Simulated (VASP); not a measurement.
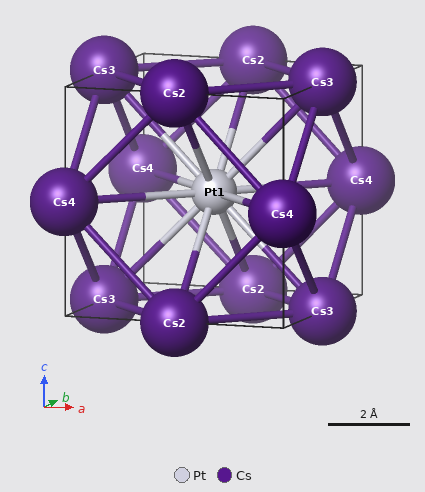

**Figure 1.** The structure (ball-and-stick view of the cell of the calculation, seen slightly off an axis; atoms are numbered from 1 in the order of the input). Near neighbours in the crystal (not all of them lie inside the picture): Pt has 12 Cs at 4.05 to 4.12 Å; Cs has 8 Cs at 4.06 to 4.11 Å and 4 Pt at 4.05 to 4.12 Å.

# Two runs on Cs$_{3}$Pt

System: Cs$_{3}$Pt (P1, 4 atoms in the cell).
Method of run A: Kohn-Sham DFT of a periodic cell, r2SCAN, VASP PAW PBE potentials, recommended, no spin polarisation (VASP 6.6.1).

The structure derives from a Materials Project entry. 

**INCAR, run A**
```
SYSTEM = Cs3Pt
ALGO = Normal
EDIFF = 1E-6
ENCUT = 520
ISIF = 2
ISMEAR = 1
LASPH = .True.
LCHARG = .False.
LMIXTAU = .True.
LREAL = Auto
LWAVE = .False.
METAGGA = R2SCAN
NELM = 100
PREC = Accurate
SIGMA = 0.1
```

**KPOINTS, run A**
```
k-points
0
Gamma
  4 4 4
  0 0 0
```

**POSCAR, run A**
```
Cs3Pt
1.0
    5.7776530000      0.0000000000      0.0000000000
    0.0000000000      5.7776530000      0.0000000000
    0.0000000000      0.0000000000      5.7776530000
Pt Cs
1 3
Direct
    0.5008810000      0.5035560000      0.4951530000
    0.5006380000     -0.0004380000     -0.0021550000
   -0.0014390000      0.4995890000      0.0010030000
   -0.0055640000      0.0005720000      0.4981060000
```

Command:
```bash
cat potpaw_PBE.64/Pt/POTCAR potpaw_PBE.64/Cs_sv/POTCAR > POTCAR
mpirun -np 1 vasp_std > vasp.out
```

Hardware: 1 thread of Intel Xeon (Sapphire Rapids), 64 GiB of memory available, shared host.

**OSZICAR and lines of OUTCAR (run A)**
```
N       E                     dE             d eps       ncg     rms          rms(c)
DAV:   1     0.142328907984E+03    0.14233E+03   -0.15241E+04  1584   0.141E+03
DAV:   2    -0.111645831955E+03   -0.25397E+03   -0.24913E+03  2180   0.247E+02
DAV:   3    -0.136368856517E+03   -0.24723E+02   -0.24525E+02  1968   0.831E+01
DAV:   4    -0.136769240767E+03   -0.40038E+00   -0.39924E+00  1890   0.121E+01
DAV:   5    -0.136775711678E+03   -0.64709E-02   -0.64608E-02  2046   0.144E+00    0.319E+00
DAV:   6    -0.129786755688E+03    0.69890E+01   -0.30196E+00  1988   0.659E+00    0.222E+00
DAV:   7    -0.125230103676E+03    0.45567E+01   -0.21708E+00  1788   0.759E+00    0.117E+00
DAV:   8    -0.125426718707E+03   -0.19662E+00   -0.49863E-01  1878   0.329E+00    0.649E-01
DAV:   9    -0.125699489353E+03   -0.27277E+00   -0.51192E-01  1728   0.521E+00    0.685E-01
DAV:  10    -0.125782736977E+03   -0.83248E-01   -0.14149E-01  1882   0.235E+00    0.215E-01
DAV:  11    -0.125666549461E+03    0.11619E+00   -0.15417E-01  1608   0.367E+00    0.198E-01
DAV:  12    -0.125841517764E+03   -0.17497E+00   -0.81841E-02  1596   0.276E+00    0.693E-02
DAV:  13    -0.125896177074E+03   -0.54659E-01   -0.49978E-02  1632   0.198E+00    0.640E-02
DAV:  14    -0.125895259408E+03    0.91767E-03   -0.26979E-03  1872   0.408E-01    0.445E-02
DAV:  15    -0.125897681448E+03   -0.24220E-02   -0.40536E-04  1698   0.180E-01    0.338E-02
DAV:  16    -0.125899035691E+03   -0.13542E-02   -0.64288E-04  1880   0.131E-01    0.122E-02
DAV:  17    -0.125899379674E+03   -0.34398E-03   -0.11684E-03  1632   0.359E-01    0.726E-03
DAV:  18    -0.125899773557E+03   -0.39388E-03   -0.23981E-04  1638   0.144E-01    0.342E-03
DAV:  19    -0.125899761345E+03    0.12212E-04   -0.73692E-06  1718   0.175E-02    0.208E-03
DAV:  20    -0.125899770084E+03   -0.87387E-05   -0.75785E-06  1814   0.219E-02    0.292E-03
DAV:  21    -0.125899773772E+03   -0.36878E-05   -0.55068E-06  1558   0.240E-02    0.815E-04
DAV:  22    -0.125899777910E+03   -0.41386E-05   -0.15800E-06  1374   0.149E-02    0.771E-04
DAV:  23    -0.125899778031E+03   -0.12054E-06   -0.11726E-07   924   0.299E-03
   1 F= -.12589978E+03 E0= -.12589959E+03  d E =-.562207E-03
[... from OUTCAR:]
  free energy    TOTEN  =      -125.89977803 eV
  energy without entropy =     -125.89921582  energy(sigma->0) =     -125.89959063
 E-fermi :   3.0850     XC(G=0):  -8.2436     alpha+bet : -7.6106
  free  energy   TOTEN  =      -125.8997780309 eV
  energy  without entropy=     -125.8992158240  energy(sigma->0) =     -125.89959063
```

The input of run B differs as follows (lines with − go, lines with + come):
```diff
-PREC = Accurate
+PREC = Normal
```

Predict how the results change.

The free energy of run B is 0.33 meV per atom lower, which measures how much it depends on this numerical setting. The number of SCF iterations is the same. On the same kind of shared host run B took about 0.39 times as long.

**OSZICAR and lines of OUTCAR (run B)**
```
N       E                     dE             d eps       ncg     rms          rms(c)
DAV:   1     0.142345694809E+03    0.14235E+03   -0.15242E+04  1584   0.141E+03
DAV:   2    -0.111643380037E+03   -0.25399E+03   -0.24914E+03  2180   0.247E+02
DAV:   3    -0.136369111873E+03   -0.24726E+02   -0.24527E+02  1968   0.831E+01
DAV:   4    -0.136769627286E+03   -0.40052E+00   -0.39937E+00  1890   0.121E+01
DAV:   5    -0.136776102060E+03   -0.64748E-02   -0.64647E-02  2046   0.144E+00    0.319E+00
DAV:   6    -0.129787915307E+03    0.69882E+01   -0.30199E+00  1988   0.659E+00    0.222E+00
DAV:   7    -0.125230899861E+03    0.45570E+01   -0.21718E+00  1788   0.760E+00    0.117E+00
DAV:   8    -0.125427776035E+03   -0.19688E+00   -0.49899E-01  1878   0.330E+00    0.649E-01
DAV:   9    -0.125700658368E+03   -0.27288E+00   -0.51251E-01  1728   0.522E+00    0.686E-01
DAV:  10    -0.125783883528E+03   -0.83225E-01   -0.14165E-01  1882   0.236E+00    0.215E-01
DAV:  11    -0.125668088063E+03    0.11580E+00   -0.15408E-01  1608   0.367E+00    0.197E-01
DAV:  12    -0.125842845449E+03   -0.17476E+00   -0.81853E-02  1596   0.276E+00    0.694E-02
DAV:  13    -0.125897468917E+03   -0.54623E-01   -0.50060E-02  1620   0.198E+00    0.640E-02
DAV:  14    -0.125896609169E+03    0.85975E-03   -0.26862E-03  1872   0.406E-01    0.445E-02
DAV:  15    -0.125899006835E+03   -0.23977E-02   -0.39975E-04  1692   0.178E-01    0.338E-02
DAV:  16    -0.125900367977E+03   -0.13611E-02   -0.65389E-04  1880   0.132E-01    0.123E-02
DAV:  17    -0.125900692900E+03   -0.32492E-03   -0.11745E-03  1638   0.361E-01    0.723E-03
DAV:  18    -0.125901093445E+03   -0.40055E-03   -0.24073E-04  1638   0.145E-01    0.333E-03
DAV:  19    -0.125901081609E+03    0.11837E-04   -0.72644E-06  1730   0.172E-02    0.204E-03
DAV:  20    -0.125901089762E+03   -0.81538E-05   -0.73355E-06  1820   0.215E-02    0.300E-03
DAV:  21    -0.125901093078E+03   -0.33161E-05   -0.55866E-06  1558   0.239E-02    0.817E-04
DAV:  22    -0.125901097666E+03   -0.45874E-05   -0.16237E-06  1374   0.151E-02    0.782E-04
DAV:  23    -0.125901097834E+03   -0.16766E-06   -0.12229E-07   924   0.301E-03
   1 F= -.12590110E+03 E0= -.12590091E+03  d E =-.559406E-03
[... from OUTCAR:]
  free energy    TOTEN  =      -125.90109783 eV
  energy without entropy =     -125.90053843  energy(sigma->0) =     -125.90091136
 E-fermi :   3.0849     XC(G=0):  -8.2436     alpha+bet : -7.6106
  free  energy   TOTEN  =      -125.9010978335 eV
  energy  without entropy=     -125.9005384279  energy(sigma->0) =     -125.90091136
```

**The two runs side by side**

```tsv
quantity	run A	run B
outcome	converged	converged
free energy per atom (eV)	−31.4749	−31.4753
gap on the mesh (eV)	0.00	0.00
pressure (GPa)	−0.95	−0.96
largest force (eV/Å)	0.034	0.039
SCF iterations	23	23
irreducible k-points	36	36
plane waves at Γ	5232	5232
```

For both runs: Spin–orbit coupling is left out, which matters for Pt.

Of two timed runs behind this (r2SCAN single point; inputs of 4 atoms), the shorter needed 4.1 min of wall time and the longer 10 min, on one MPI rank of Intel Xeon Platinum 8488C (Sapphire Rapids). The machines were shared with other jobs.
